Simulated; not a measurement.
# GaLi− (doublet): PBE, r2SCAN, PBE0, B3LYP, r2SCANh, wB97M-V, B2PLYP over vertical spin and charge gaps, aug-cc-pVDZ

Aim: run GaLi− (doublet) with these functionals over vertical spin and charge gaps, and hold them against the top wave-function level at the same points.

Program: an electronic-structure code, Gaussian basis. Level of theory: aug-cc-pVDZ, all electrons in the functionals, frozen cores in the correlation of double hybrids and RPA. These are calculated values, not measurements.

To be run: PBE, r2SCAN, PBE0, B3LYP, r2SCANh, wB97M-V, B2PLYP, at charge -1, doublet; charge -1, quartet; charge 0, singlet; charge 0, triplet (not every functional at every point).

22 further runs of the same task are left out: 8 for a known fault of the program, 7 that didn't finish, 7 set aside as unsound or not needed.

**1. What is computed**

The geometry is a PBE0/def2-TZVPD stationary point (not a proven minimum). No spin-orbit coupling is included. The filled d shell of Ga may be among the frozen orbitals whatever the setting's name suggests; the logs give the count.

2 atoms, charge -1, spin multiplicity 2.

Atoms are counted from 1 here; the program's logs count them from 0.

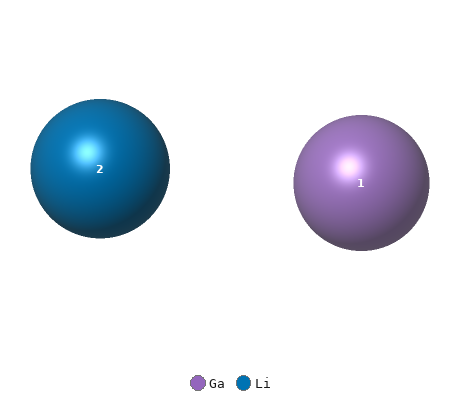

The structure; gallium purple, lithium blue; atoms are numbered from 1 in the order of the file.

No dispersion term is added; wB97M-V holds VV10 nonlocal correlation. B3LYP takes the VWN-RPA correlation.

The geometry shown and the zero of energy belong to the point charge -1, doublet. The yardstick, FCI, and other wave-function levels (R restricted, U unrestricted, valence and pair active spaces) come from earlier runs.

**2. PBE, charge -1, doublet**

The input, in.yaml:

```yaml
crystal:
  periodic: [false, false, false]
  atoms:
    - {symbol: Ga, position_ang: [0.000000, 0.000000, 0.000000]}
    - {symbol: Li, position_ang: [0.000000, 0.000000, 2.808800]}
basis:
  gaussian: {orbitals: aug-cc-pVDZ}
total_charge: -1
magnetization: {spin_polarized: true, initial_magnetization: 1}
hamiltonian: {xc: {name: PBE}}
output: {orbitals: {seedname: orbitals}}
```

The run is started by

```bash
dft run in.yaml --threads 1 --pin off --events-out ev --progress --plain --max-ram 2393MiB
```

The log of the run (excerpt; [...] marks lines left out):

```text
Functional definition: PBE
  name "PBE"
  cite "Perdew, Burke & Ernzerhof, Phys. Rev. Lett. 77, 3865 (1996) doi:10.1103/PhysRevLett.77.3865"
  parent pbe
[...]
600 factors; their error is unknown
[...]
mean field -52572.60864046 eV, -1932.0077325429 hartree, gradient 3.8e-6 eV, S^2 1.157495; 15 other end points of the search recorded, 0 dependent functions left out
reference -52572.60869141 eV, -1932.0077344153 hartree; 18, 17 occupied and 41, 42 virtual orbitals, 600 factors
Total energy: -52572.60869141 eV, -1932.0077344153 hartree
```

Run time: 24 s. Hardware: 1 thread of Arm Neoverse V2, shared host.

From the report: ⟨S²⟩ of the determinant 1.157 (pure doublet: 0.75).

**3. PBE, charge -1, quartet**

in.yaml, as its differences from that of step 2:

```diff
@@ -8,3 +8,3 @@
 total_charge: -1
-magnetization: {spin_polarized: true, initial_magnetization: 1}
+magnetization: {spin_polarized: true, initial_magnetization: 3}
 hamiltonian: {xc: {name: PBE}}
```

The command is unchanged.

The log of the run (excerpt; [...] marks lines left out):

```text
Functional definition: PBE
  name "PBE"
  cite "Perdew, Burke & Ernzerhof, Phys. Rev. Lett. 77, 3865 (1996) doi:10.1103/PhysRevLett.77.3865"
  parent pbe
[...]
600 factors; their error is unknown
[...]
mean field -52572.44618563 eV, -1932.0017624382 hartree, gradient 6.1e-6 eV, S^2 3.750688; 12 other end points of the search recorded, 0 dependent functions left out
reference -52572.44623579 eV, -1932.0017642815 hartree; 19, 16 occupied and 40, 43 virtual orbitals, 600 factors
Total energy: -52572.44623579 eV, -1932.0017642815 hartree
```

It took 15 s on 1 thread of Arm Neoverse V2, shared host.

From the report: ⟨S²⟩ of the determinant 3.751 (pure quartet: 3.75).

From charge -1, doublet: +0.162 eV.

**4. PBE, charge 0, singlet**

in.yaml, as its differences from that of step 3:

```diff
@@ -7,4 +7,3 @@
   gaussian: {orbitals: aug-cc-pVDZ}
-total_charge: -1
-magnetization: {spin_polarized: true, initial_magnetization: 3}
+magnetization: {spin_polarized: true, initial_magnetization: 0}
 hamiltonian: {xc: {name: PBE}}
```

Launched as before.

The log of the run (excerpt; [...] marks lines left out):

```text
Functional definition: PBE
  name "PBE"
  cite "Perdew, Burke & Ernzerhof, Phys. Rev. Lett. 77, 3865 (1996) doi:10.1103/PhysRevLett.77.3865"
  parent pbe
[...]
600 factors; their error is unknown
[...]
mean field -52571.90170708 eV, -1931.9817532203 hartree, gradient 8.1e-6 eV, S^2 0.482115; 14 other end points of the search recorded, 0 dependent functions left out
reference -52571.90175672 eV, -1931.9817550445 hartree; 17, 17 occupied and 42, 42 virtual orbitals, 600 factors
Total energy: -52571.90175672 eV, -1931.9817550445 hartree
```

Run time: 11 s. Hardware: 1 thread of Arm Neoverse V2, shared host.

From the report: ⟨S²⟩ of the determinant 0.482 (pure singlet: 0.00).

From charge -1, doublet: +0.707 eV.

**5. PBE, charge 0, triplet**

in.yaml, as its differences from that of step 4:

```diff
@@ -7,3 +7,3 @@
   gaussian: {orbitals: aug-cc-pVDZ}
-magnetization: {spin_polarized: true, initial_magnetization: 0}
+magnetization: {spin_polarized: true, initial_magnetization: 2}
 hamiltonian: {xc: {name: PBE}}
```

Same command.

The log of the run (excerpt; [...] marks lines left out):

```text
Functional definition: PBE
  name "PBE"
  cite "Perdew, Burke & Ernzerhof, Phys. Rev. Lett. 77, 3865 (1996) doi:10.1103/PhysRevLett.77.3865"
  parent pbe
[...]
600 factors; their error is unknown
[...]
mean field -52571.71276940 eV, -1931.9748098885 hartree, gradient 3.5e-6 eV, S^2 2.001937; 11 other end points of the search recorded, 0 dependent functions left out
reference -52571.71282475 eV, -1931.9748119226 hartree; 18, 16 occupied and 41, 43 virtual orbitals, 600 factors
Total energy: -52571.71282475 eV, -1931.9748119226 hartree
```

Wall time 9 s (1 thread of Arm Neoverse V2, shared host).

From the report: ⟨S²⟩ of the determinant 2.002 (pure triplet: 2.00).

From charge -1, doublet: +0.896 eV.

**6. r2SCAN, charge -1, doublet**

The input, in.yaml:

```yaml
crystal:
  periodic: [false, false, false]
  atoms:
    - {symbol: Ga, position_ang: [0.000000, 0.000000, 0.000000]}
    - {symbol: Li, position_ang: [0.000000, 0.000000, 2.808800]}
basis:
  gaussian: {orbitals: aug-cc-pVDZ}
total_charge: -1
magnetization: {spin_polarized: true, initial_magnetization: 1}
hamiltonian: {xc: {name: r2SCAN}}
```

The command is unchanged.

The log of the run (excerpt; [...] marks lines left out):

```text
Functional definition: r2SCAN
  name "r2SCAN"
  cite "Furness, Kaplan, Ning, Perdew & Sun, J. Phys. Chem. Lett. 11, 8208 (2020) doi:10.1021/acs.jpclett.0c02405"
  cite "Furness, Kaplan, Ning, Perdew & Sun, J. Phys. Chem. Lett. 11, 9248 (2020) doi:10.1021/acs.jpclett.0c03077"
  parent r2scan
[...]
600 factors; their error is unknown
[...]
mean field -52580.54344131 eV, -1932.2993310956 hartree, gradient 6.8e-6 eV, S^2 1.387340; 22 other end points of the search recorded, 0 dependent functions left out
reference -52580.54367857 eV, -1932.2993398148 hartree; 18, 17 occupied and 41, 42 virtual orbitals, 600 factors
Total energy: -52580.54367857 eV, -1932.2993398148 hartree
```

Run time: 87 s. Hardware: 1 thread of Arm Neoverse V2, shared host.

From the report: ⟨S²⟩ of the determinant 1.387 (pure doublet: 0.75). The determinant is far from a pure spin state, so its energy mixes those of several spin states (harmless only where they are near-degenerate, as at dissociation).

**7. r2SCAN, charge -1, quartet**

in.yaml, as its differences from that of step 6:

```diff
@@ -8,3 +8,3 @@
 total_charge: -1
-magnetization: {spin_polarized: true, initial_magnetization: 1}
+magnetization: {spin_polarized: true, initial_magnetization: 3}
 hamiltonian: {xc: {name: r2SCAN}}
```

Launched as before.

The log of the run (excerpt; [...] marks lines left out):

```text
Functional definition: r2SCAN
  name "r2SCAN"
  cite "Furness, Kaplan, Ning, Perdew & Sun, J. Phys. Chem. Lett. 11, 8208 (2020) doi:10.1021/acs.jpclett.0c02405"
  cite "Furness, Kaplan, Ning, Perdew & Sun, J. Phys. Chem. Lett. 11, 9248 (2020) doi:10.1021/acs.jpclett.0c03077"
  parent r2scan
[...]
600 factors; their error is unknown
[...]
mean field -52580.42774106 eV, -1932.2950791900 hartree, gradient 7.6e-6 eV, S^2 3.753855; 12 other end points of the search recorded, 0 dependent functions left out
reference -52580.42795714 eV, -1932.2950871309 hartree; 19, 16 occupied and 40, 43 virtual orbitals, 600 factors
Total energy: -52580.42795714 eV, -1932.2950871309 hartree
```

Wall time 36 s (1 thread of Arm Neoverse V2, shared host).

From the report: ⟨S²⟩ of the determinant 3.754 (pure quartet: 3.75).

From charge -1, doublet: +0.116 eV.

**8. r2SCAN, charge 0, singlet**

in.yaml, as its differences from that of step 7:

```diff
@@ -7,4 +7,4 @@
   gaussian: {orbitals: aug-cc-pVDZ}
-total_charge: -1
-magnetization: {spin_polarized: true, initial_magnetization: 3}
+magnetization: {spin_polarized: true, initial_magnetization: 0}
 hamiltonian: {xc: {name: r2SCAN}}
+output: {forces: true}
```

Launched as before.

The log of the run (excerpt; [...] marks lines left out):

```text
Functional definition: r2SCAN
  name "r2SCAN"
  cite "Furness, Kaplan, Ning, Perdew & Sun, J. Phys. Chem. Lett. 11, 8208 (2020) doi:10.1021/acs.jpclett.0c02405"
  cite "Furness, Kaplan, Ning, Perdew & Sun, J. Phys. Chem. Lett. 11, 9248 (2020) doi:10.1021/acs.jpclett.0c03077"
  parent r2scan
[...]
600 factors; their error is unknown
[...]
mean field -52579.82737796 eV, -1932.2730162529 hartree, gradient 2.1e-5 eV, S^2 0.743893; 16 other end points of the search recorded, 0 dependent functions left out
[...]
reference -52579.82741177 eV, -1932.2730174953 hartree; 17, 17 occupied and 42, 42 virtual orbitals, 600 factors
Total energy: -52579.82741177 eV, -1932.2730174953 hartree
Atom 0 at     0.000000     0.000000     0.000000 Å, force     0.000000     0.000000     0.130533 eV/Å
Atom 1 at     0.000000     0.000000     2.808800 Å, force    -0.000000    -0.000000    -0.130533 eV/Å
Dipole moment:     0.000001    -0.000000     0.696910 e Å
```

It took 48 s on 1 thread of Arm Neoverse V2, shared host.

From the report: ⟨S²⟩ of the determinant 0.744 (pure singlet: 0.00). The determinant is far from a pure spin state, so its energy mixes those of several spin states (harmless only where they are near-degenerate, as at dissociation).

From charge -1, doublet: +0.716 eV.

**9. r2SCAN, charge 0, triplet**

in.yaml, as its differences from that of step 8:

```diff
@@ -7,4 +7,3 @@
   gaussian: {orbitals: aug-cc-pVDZ}
-magnetization: {spin_polarized: true, initial_magnetization: 0}
+magnetization: {spin_polarized: true, initial_magnetization: 2}
 hamiltonian: {xc: {name: r2SCAN}}
-output: {forces: true}
```

The command is unchanged.

The log of the run (excerpt; [...] marks lines left out):

```text
Functional definition: r2SCAN
  name "r2SCAN"
  cite "Furness, Kaplan, Ning, Perdew & Sun, J. Phys. Chem. Lett. 11, 8208 (2020) doi:10.1021/acs.jpclett.0c02405"
  cite "Furness, Kaplan, Ning, Perdew & Sun, J. Phys. Chem. Lett. 11, 9248 (2020) doi:10.1021/acs.jpclett.0c03077"
  parent r2scan
[...]
600 factors; their error is unknown
[...]
mean field -52579.71963829 eV, -1932.2690568932 hartree, gradient 2.7e-5 eV, S^2 2.007218; 10 other end points of the search recorded, 0 dependent functions left out
reference -52579.71967795 eV, -1932.2690583505 hartree; 18, 16 occupied and 41, 43 virtual orbitals, 600 factors
Total energy: -52579.71967795 eV, -1932.2690583505 hartree
```

It took 21 s on 1 thread of Arm Neoverse V2, shared host.

From the report: ⟨S²⟩ of the determinant 2.007 (pure triplet: 2.00).

From charge -1, doublet: +0.824 eV.

**10. PBE0, charge -1, doublet**

The input, in.yaml:

```yaml
crystal:
  periodic: [false, false, false]
  atoms:
    - {symbol: Ga, position_ang: [0.000000, 0.000000, 0.000000]}
    - {symbol: Li, position_ang: [0.000000, 0.000000, 2.808800]}
basis:
  gaussian: {orbitals: aug-cc-pVDZ}
total_charge: -1
magnetization: {spin_polarized: true, initial_magnetization: 1}
hamiltonian: {xc: {name: PBE0}}
output: {orbitals: {seedname: orbitals}}
```

Same command.

The log of the run (excerpt; [...] marks lines left out):

```text
Functional definition: PBE0
  name "PBE0"
  cite "Adamo & Barone, J. Chem. Phys. 110, 6158 (1999) doi:10.1063/1.478522"
  cite "Perdew, Burke & Ernzerhof, Phys. Rev. Lett. 77, 3865 (1996) doi:10.1103/PhysRevLett.77.3865"
  parent pbe
[...]
609 factors; integrals over basis functions are off by at most 4.9e-4 eV
[...]
mean field -52573.71381218 eV, -1932.0483468543 hartree, gradient 5.2e-6 eV, S^2 1.350207; 19 other end points of the search recorded, 0 dependent functions left out
reference -52573.71384977 eV, -1932.0483482359 hartree; 18, 17 occupied and 41, 42 virtual orbitals, 609 factors
Total energy: -52573.71384977 eV, -1932.0483482359 hartree
```

Run time: 34 s. Hardware: 1 thread of Arm Neoverse V2, shared host.

From the report: ⟨S²⟩ of the determinant 1.350 (pure doublet: 0.75). The determinant is far from a pure spin state, so its energy mixes those of several spin states (harmless only where they are near-degenerate, as at dissociation).

Orbitals, density, ELF and potential are computed afterwards from the orbital file.

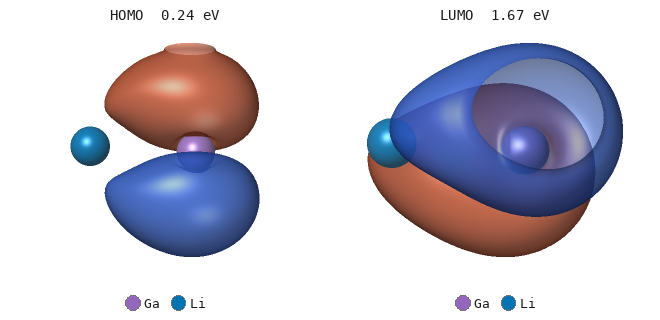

Frontier orbitals at PBE0/aug-cc-pVDZ (alpha spin); each surface holds 70 % of the orbital's density, blue and red mark the sign. The HOMO is diffuse and is cut off by the edge of the grid. The LUMO is diffuse and is cut off by the edge of the grid.

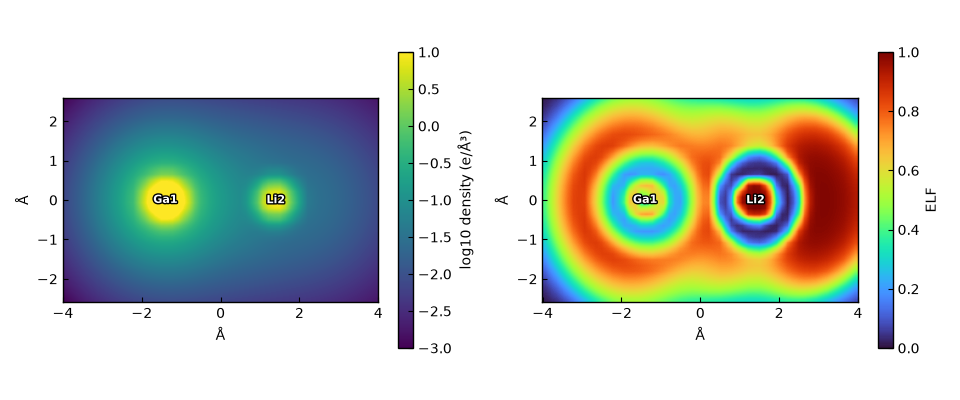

Density (left) and ELF (right) in a plane through or near 2 of the atoms.

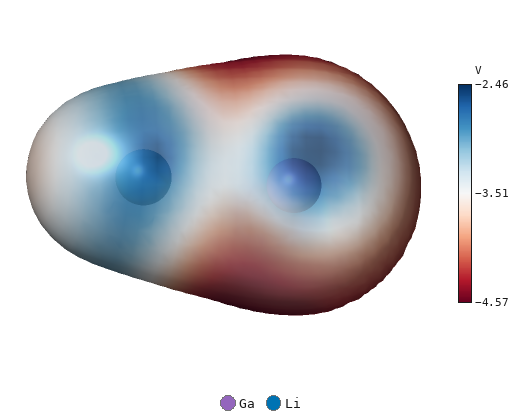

The potential that a unit positive charge feels on the 0.002 e/bohr³ surface, from -4.57 to -2.46 V.

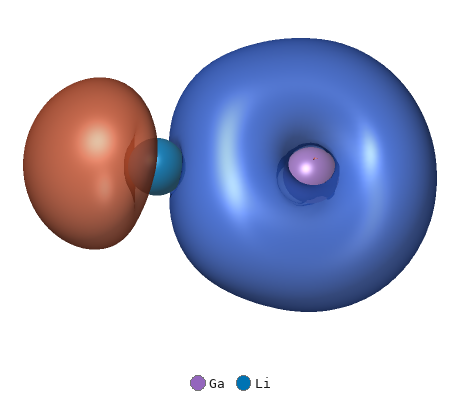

Spin density at ±0.01 e/Å³ (alpha excess blue, beta excess red).

**11. PBE0, charge -1, quartet**

in.yaml, as its differences from that of step 10:

```diff
@@ -8,3 +8,3 @@
 total_charge: -1
-magnetization: {spin_polarized: true, initial_magnetization: 1}
+magnetization: {spin_polarized: true, initial_magnetization: 3}
 hamiltonian: {xc: {name: PBE0}}
```

The command is unchanged.

The log of the run (excerpt; [...] marks lines left out):

```text
Functional definition: PBE0
  name "PBE0"
  cite "Adamo & Barone, J. Chem. Phys. 110, 6158 (1999) doi:10.1063/1.478522"
  cite "Perdew, Burke & Ernzerhof, Phys. Rev. Lett. 77, 3865 (1996) doi:10.1103/PhysRevLett.77.3865"
  parent pbe
[...]
609 factors; integrals over basis functions are off by at most 4.9e-4 eV
[...]
mean field -52573.49834812 eV, -1932.0404286963 hartree, gradient 9.6e-6 eV, S^2 3.752344; 17 other end points of the search recorded, 0 dependent functions left out
reference -52573.49839189 eV, -1932.0404303047 hartree; 19, 16 occupied and 40, 43 virtual orbitals, 609 factors
Total energy: -52573.49839189 eV, -1932.0404303047 hartree
```

Wall time 25 s (1 thread of Arm Neoverse V2, shared host).

From the report: ⟨S²⟩ of the determinant 3.752 (pure quartet: 3.75).

From charge -1, doublet: +0.215 eV.

Orbitals, density, ELF and potential are computed afterwards from the orbital file.

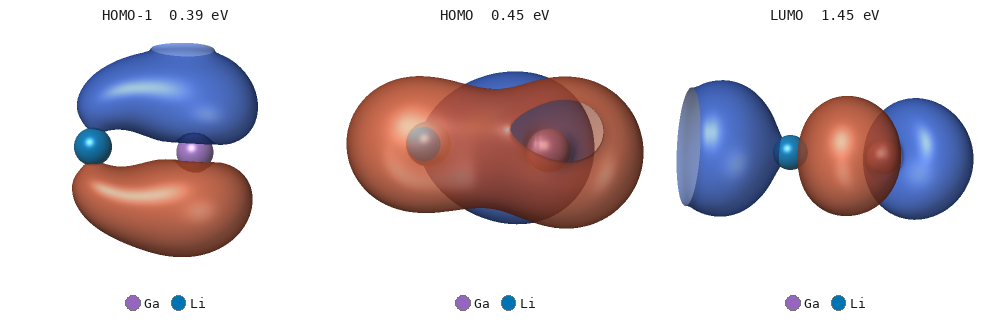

Frontier orbitals at PBE0/aug-cc-pVDZ (alpha spin); each surface holds 70 % of the orbital's density, blue and red mark the sign. The HOMO-1 is diffuse and is cut off by the edge of the grid. The HOMO is diffuse and is cut off by the edge of the grid. The LUMO is diffuse and is cut off by the edge of the grid.

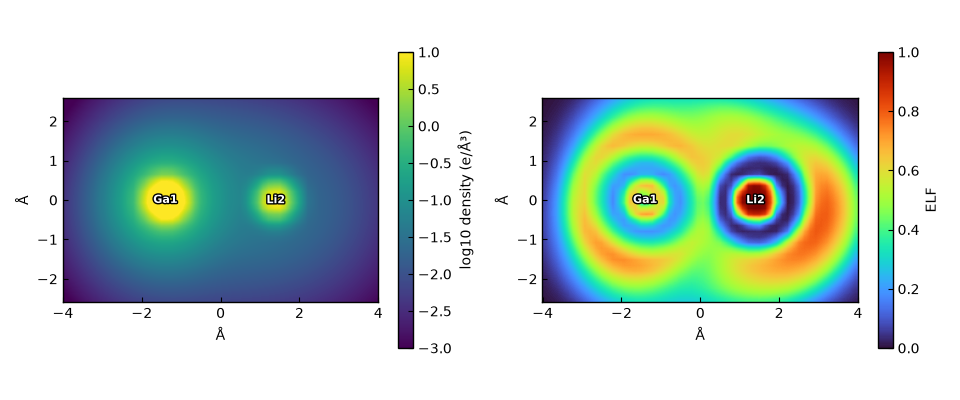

Density (left) and ELF (right) in a plane through or near 2 of the atoms.

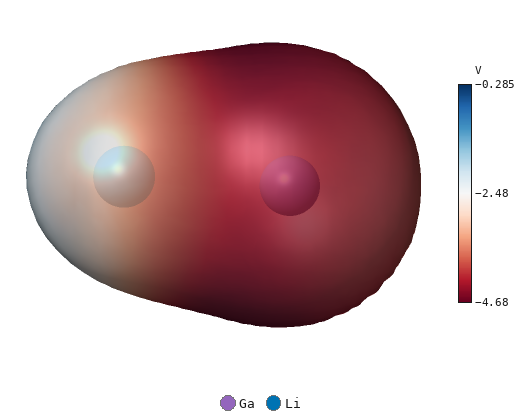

Electrostatic potential on the surface of density 0.002 e/bohr³; red is low, blue high. It runs from -4.68 V near Ga1 to -0.29 V near Li2.

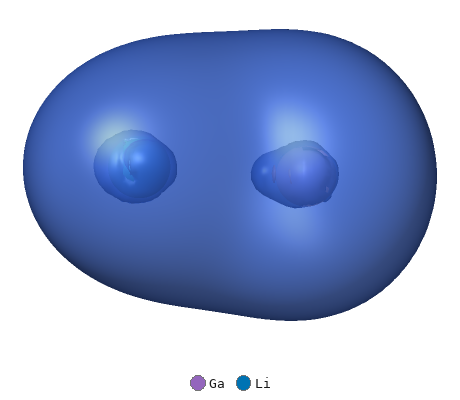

Spin density at ±0.01 e/Å³ (alpha excess blue, beta excess red).

(Continued in part 2 of 3.)
